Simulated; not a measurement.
**GaBH (quartet): correlated methods under varied settings**

What do other methods and options give for GaBH (quartet) at this geometry, and how long do they take?

Computed with an electronic-structure code, Gaussian basis. Level: the settings change from run to run.

33 further runs of the same task are left out: 2 for a known fault of the program, 19 that didn't finish, 12 set aside as unsound or not needed.

## (1) What is computed

The geometry is a PBE0/def2-TZVP stationary point (not a proven minimum) of the parent state, kept for this charge and spin. No spin-orbit coupling is included. The filled d shell of Ga may be among the frozen orbitals whatever the setting's name suggests; the logs give the count.

3 atoms, charge 0, spin multiplicity 4.

Atoms are counted from 1 here; the program's logs count them from 0.

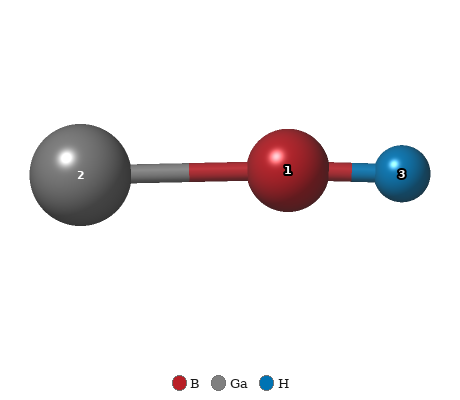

The geometry (boron red, gallium grey, hydrogen blue); atoms are numbered from 1 in the order of the file.

## (2) NEVPT4(SD)(3,5)/STO-3G

File in.yaml:

```yaml
crystal:
  periodic: [false, false, false]
  atoms:
    - {symbol: B, position_ang: [0.000000, -0.022646, 0.328403]}
    - {symbol: Ga, position_ang: [0.000000, -0.009056, -1.856331]}
    - {symbol: H, position_ang: [0.000000, 0.031702, 1.527927]}
basis:
  gaussian: {orbitals: STO-3G, point_charges: [{charge: -0.50, position_ang: [3.277, -0.761, 0.401]}]}
magnetization: {spin_polarized: false, initial_magnetization: 3}
correlation: {method: fic_nevpt4_sd, electrons: outside_noble_gas, active_space: {window: {electrons: 3, orbitals: 5}, states: [{multiplicity: 4, weights: [1, 1, 1, 1]}], root: 1}}
```

The run is started by

```
> dft run in.yaml --threads 1 --pin off --events-out ev --progress --plain --max-ram 2393MiB
```

The log of the run, cut to the lines that bear on the results:

```text
Functional definition: HF
  name "HF"
  cite "Fock, Z. Phys. 61, 126 (1930) doi:10.1007/BF01340294"
  parent pbe
[...]
304 factors; integrals over basis functions are off by at most 5.1e-8 eV
[...]
mean field -52404.27312077 eV, -1925.8215162963 hartree, gradient 1.2e-6 eV, S^2 3.750000; 12 other end points of the search recorded, 0 dependent functions left out
reference -52404.27312077 eV, -1925.8215162963 hartree; 20, 17 occupied and 4, 7 virtual orbitals, 304 factors
state -52404.62542619 eV, -1925.8344632816 hartree
state -52402.61770275 eV, -1925.7606808060 hartree
state -52402.55261068 eV, -1925.7582887166 hartree
state -52402.40656180 eV, -1925.7529215194 hartree
state -52404.62542619 eV, -1925.8344632816 hartree; corrected -52406.47986369 eV, -1925.9026126028 hartree
state -52402.61770275 eV, -1925.7606808060 hartree; corrected -52404.13575369 eV, -1925.8164681492 hartree
state -52402.55261068 eV, -1925.7582887166 hartree; corrected -52404.06816081 eV, -1925.8139841565 hartree
state -52402.40656180 eV, -1925.7529215194 hartree; corrected -52403.93408034 eV, -1925.8090567903 hartree
Total energy: -52404.13575369 eV, -1925.8164681492 hartree
```

It took 12 s on 1 thread of Intel Xeon at 2.50GHz, shared host.

From the report: 10 determinants; active occupations (of the averaged states) 1.00, 0.61, 0.61, 0.39, 0.39.

## (3) BCCD on ROHF/6-31G

File in.yaml:

```yaml
crystal:
  periodic: [false, false, false]
  atoms:
    - {symbol: B, position_ang: [0.000000, -0.022646, 0.328403]}
    - {symbol: Ga, position_ang: [0.000000, -0.009056, -1.856331]}
    - {symbol: H, position_ang: [0.000000, 0.031702, 1.527927]}
basis:
  gaussian: {orbitals: 6-31G}
magnetization: {spin_polarized: false, initial_magnetization: 3}
hamiltonian: {pseudopotentials: {relativity: scalar}}
correlation: {method: bccd, electrons: outside_noble_gas}
```

The command is unchanged.

The log of the run, cut to the lines that bear on the results:

```text
Functional definition: HF
  name "HF"
  cite "Fock, Z. Phys. 61, 126 (1930) doi:10.1007/BF01340294"
  parent pbe
[...]
412 factors; integrals over basis functions are off by at most 2.6e-4 eV
[...]
mean field -53423.62089833 eV, -1963.2818561829 hartree, gradient 8.8e-8 eV, S^2 3.750000; 11 other end points of the search recorded, 0 dependent functions left out
[...]
determinant -53423.62089833 eV, -1963.2818561829 hartree, with singles and doubles -53426.30130279 eV, -1963.3803592300 hartree
determinant -53422.11132662 eV, -1963.2263804458 hartree, with singles and doubles -53424.02674449 eV, -1963.2967707542 hartree
determinant -53422.10579488 eV, -1963.2261771579 hartree, with singles and doubles -53424.02270891 eV, -1963.2966224493 hartree
determinant -53420.52836183 eV, -1963.1682075627 hartree, with singles and doubles -53423.67079448 eV, -1963.2836898326 hartree
determinant -53420.51565255 eV, -1963.1677405050 hartree, with singles and doubles -53423.66940412 eV, -1963.2836387379 hartree
15 core orbitals not correlated: weight in the atoms' cores, before any rotation towards them, 0.997 or more for the frozen orbitals, at most 0.001 for the correlated occupied ones
reference -53423.62089833 eV, -1963.2818561829 hartree; 5, 2 occupied and 20, 23 virtual orbitals, 412 factors
second order -2.04357004 eV of doubles, -0.09874228 eV of singles
cycle   1  -2.67703879 eV  change   -5.5e-2 eV  update   1.5e-2
[...]
cycle  11  -2.68126545 eV  change    2.7e-6 eV  update   5.8e-6
Total energy: -53426.30216379 eV, -1963.3803908709 hartree
Relativity: scalar
```

It took 17 s on 1 thread of Intel Xeon at 2.50GHz, shared host.

From the report: correlation -2.6813 eV; largest double amplitude 0.12.

## (4) MP2 on UHF/def2-mTZVP

File in.yaml:

```yaml
crystal:
  periodic: [false, false, false]
  atoms:
    - {symbol: B, position_ang: [0.000000, -0.022646, 0.328403]}
    - {symbol: Ga, position_ang: [0.000000, -0.009056, -1.856331]}
    - {symbol: H, position_ang: [0.000000, 0.031702, 1.527927]}
basis:
  gaussian: {orbitals: def2-mTZVP}
magnetization: {spin_polarized: true, initial_magnetization: 3}
hamiltonian: {pseudopotentials: {relativity: scalar}}
correlation: {method: mp2, electrons: valence}
scf: {lower_state_search: off}
output: {forces: true}
```

The command is unchanged.

The log of the run, cut to the lines that bear on the results:

```text
Functional definition: HF
  name "HF"
  cite "Fock, Z. Phys. 61, 126 (1930) doi:10.1007/BF01340294"
  parent pbe
[...]
539 factors; integrals over basis functions are off by at most 1.1e-3 eV
[...]
mean field -53428.91572750 eV, -1963.4764375658 hartree, gradient 2.0e-6 eV, S^2 3.787628; 0 other end points of the search recorded, 0 dependent functions left out
10 core orbitals not correlated: weight in the atoms' cores, before any rotation towards them, 1.000 or more for the frozen orbitals, at most 0.000 for the correlated occupied ones
reference -53428.91572750 eV, -1963.4764375658 hartree; 10, 7 occupied and 38, 41 virtual orbitals, 539 factors
second order -6.09584969 eV of doubles, -0.00000000 eV of singles
[...]
Total energy: -53435.01157719 eV, -1963.7004559101 hartree
Relativity: scalar
Atom 0 at     0.000000    -0.022646     0.328403 Å, force     0.000000     0.070794    -2.549573 eV/Å
Atom 1 at     0.000000    -0.009056    -1.856331 Å, force     0.000000    -0.028067     3.152684 eV/Å
Atom 2 at     0.000000     0.031702     1.527927 Å, force    -0.000000    -0.042727    -0.603111 eV/Å
Dipole moment:     0.000000     0.010129    -0.301924 e Å
Checks for a lower state left out: starts, cluster_reference, orbital_swaps, neighbouring_geometries, increment
```

Wall time 4.8 s (1 thread of Intel Xeon at 2.50GHz, shared host).

From the report: ⟨S²⟩ of the determinant 3.788 (pure quartet: 3.75).

## (5) CCSD on ROHF/cc-pVDZ

File in.yaml:

```yaml
crystal:
  periodic: [false, false, false]
  atoms:
    - {symbol: B, position_ang: [0.000000, -0.022646, 0.328403]}
    - {symbol: Ga, position_ang: [0.000000, -0.009056, -1.856331]}
    - {symbol: H, position_ang: [0.000000, 0.031702, 1.527927]}
basis:
  gaussian: {orbitals: cc-pVDZ}
magnetization: {spin_polarized: false, initial_magnetization: 3}
hamiltonian: {pseudopotentials: {relativity: scalar}}
correlation: {method: ccsd, electrons: outside_noble_gas}
```

The command is unchanged.

The log of the run, cut to the lines that bear on the results:

```text
Functional definition: HF
  name "HF"
  cite "Fock, Z. Phys. 61, 126 (1930) doi:10.1007/BF01340294"
  parent pbe
[...]
501 factors; integrals over basis functions are off by at most 6.9e-4 eV
[...]
mean field -53426.71256950 eV, -1963.3954730028 hartree, gradient 3.5e-6 eV, S^2 3.750000; 12 other end points of the search recorded, 0 dependent functions left out
[...]
determinant -53426.71256950 eV, -1963.3954730028 hartree, with singles and doubles -53430.40320155 eV, -1963.5311012289 hartree
determinant -53425.16923427 eV, -1963.3387564790 hartree, with singles and doubles -53428.25645589 eV, -1963.4522097809 hartree
determinant -53425.16365343 eV, -1963.3385513869 hartree, with singles and doubles -53428.25267036 eV, -1963.4520706655 hartree
determinant -53423.72213374 eV, -1963.2855765154 hartree, with singles and doubles -53427.79195773 eV, -1963.4351397885 hartree
determinant -53423.70918406 eV, -1963.2851006234 hartree, with singles and doubles -53427.78981224 eV, -1963.4350609431 hartree
15 core orbitals not correlated: weight in the atoms' cores, before any rotation towards them, 0.999 or more for the frozen orbitals, at most 0.001 for the correlated occupied ones
reference -53426.71256950 eV, -1963.3954730028 hartree; 5, 2 occupied and 26, 29 virtual orbitals, 501 factors
second order -2.87304751 eV of doubles, -0.10263986 eV of singles
cycle   1  -3.69056567 eV  change    6.6e-5 eV  update   1.2e-3
[...]
cycle   8  -3.69092772 eV  change    4.4e-6 eV  update   3.1e-6
Total energy: -53430.40349722 eV, -1963.5311120946 hartree
Relativity: scalar
```

Wall time 18 s (1 thread of Intel Xeon at 2.50GHz, shared host).

From the report: correlation -3.6909 eV; T1 0.046; largest double amplitude 0.10.

## (6) BCCD(T) on UHF/6-31G

File in.yaml:

```yaml
crystal:
  periodic: [false, false, false]
  atoms:
    - {symbol: B, position_ang: [0.000000, -0.022646, 0.328403]}
    - {symbol: Ga, position_ang: [0.000000, -0.009056, -1.856331]}
    - {symbol: H, position_ang: [0.000000, 0.031702, 1.527927]}
basis:
  gaussian: {orbitals: 6-31G}
magnetization: {spin_polarized: true, initial_magnetization: 3}
correlation: {method: bccd_t, electrons: outside_noble_gas}
```

Launched as before.

The log of the run, cut to the lines that bear on the results:

```text
Functional definition: HF
  name "HF"
  cite "Fock, Z. Phys. 61, 126 (1930) doi:10.1007/BF01340294"
  parent pbe
[...]
410 factors; integrals over basis functions are off by at most 2.6e-4 eV
[...]
mean field -53009.26653599 eV, -1948.0546142263 hartree, gradient 4.8e-6 eV, S^2 3.788400; 12 other end points of the search recorded, 0 dependent functions left out
determinant -53009.26653599 eV, -1948.0546142263 hartree, with singles and doubles -53011.73748133 eV, -1948.1454197926 hartree
determinant -53007.72855708 eV, -1947.9980945439 hartree, with singles and doubles -53009.46864456 eV, -1948.0620415792 hartree
determinant -53007.72854396 eV, -1947.9980940616 hartree, with singles and doubles -53009.46863251 eV, -1948.0620411362 hartree
determinant -53007.72455986 eV, -1947.9979476488 hartree, with singles and doubles -53009.46453711 eV, -1948.0618906334 hartree
determinant -53007.72454658 eV, -1947.9979471608 hartree, with singles and doubles -53009.46452086 eV, -1948.0618900361 hartree
determinant -53006.17973793 eV, -1947.9411764897 hartree, with singles and doubles -53009.12870703 eV, -1948.0495491052 hartree
determinant -53006.16874420 eV, -1947.9407724777 hartree, with singles and doubles -53009.12943086 eV, -1948.0495757055 hartree
15 core orbitals not correlated: weight in the atoms' cores, before any rotation towards them, 0.996 or more for the frozen orbitals, at most 0.001 for the correlated occupied ones
reference -53009.26653599 eV, -1948.0546142263 hartree; 5, 2 occupied and 20, 23 virtual orbitals, 410 factors
second order -1.84023534 eV of doubles, -0.00000000 eV of singles
cycle   1  -2.46229718 eV  change   -6.5e-2 eV  update   2.1e-2
[...]
cycle  10  -2.46858331 eV  change   -1.4e-6 eV  update   5.7e-6
perturbative correction -0.09651037 eV, -0.0035466909 hartree
Total energy: -53011.83162968 eV, -1948.1488796806 hartree
```

Run time: 10 s. Hardware: 1 thread of Intel Xeon at 2.50GHz, shared host.

From the report: ⟨S²⟩ of the determinant 3.788 (pure quartet: 3.75); correlation -2.5651 eV; largest double amplitude 0.12.

(Part 1 of 2 ends here.)
